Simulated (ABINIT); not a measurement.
# Bands of AlP along high-symmetry lines

AlP (space group F4̄3m, No. 216), a = 5.473 Å. These bands were taken from a PBE calculation by ABINIT (a plane-wave cutoff of 490 eV). Dots are the computed points. Zero is the top of the valence band.

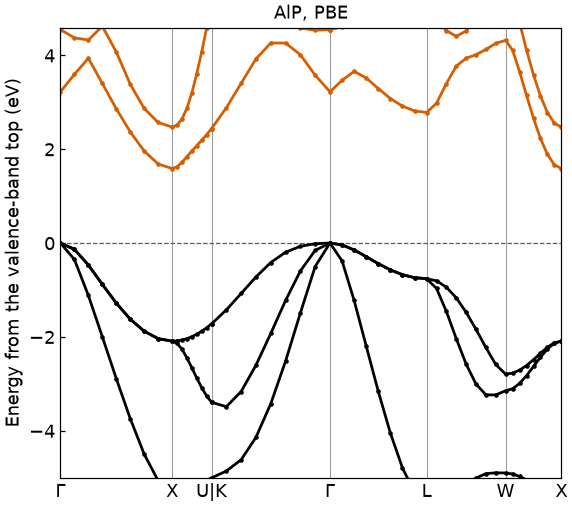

Along this path the valence-band top lies at Γ and the conduction-band bottom at X. That makes an indirect gap of 1.59 eV. Vertical transitions start at 3.22 eV, at Γ. PBE as a rule gives too small a gap, so the measured one is probably larger.

Measured cost of this study's runs, whether or not they are used above (ABINIT, PBE, AlP, 2 atoms, cutoff 18 Ha), all on 4 MPI ranks of Arm Neoverse V1, shared host:

| run | k-mesh | wall time |
| --- | --- | --- |
| SCF | 6×6×6 | 3.5 s |
| bands | – | 4.5 s |

Each time is that of one step. Some steps read the files of earlier runs, which need not all be listed here.
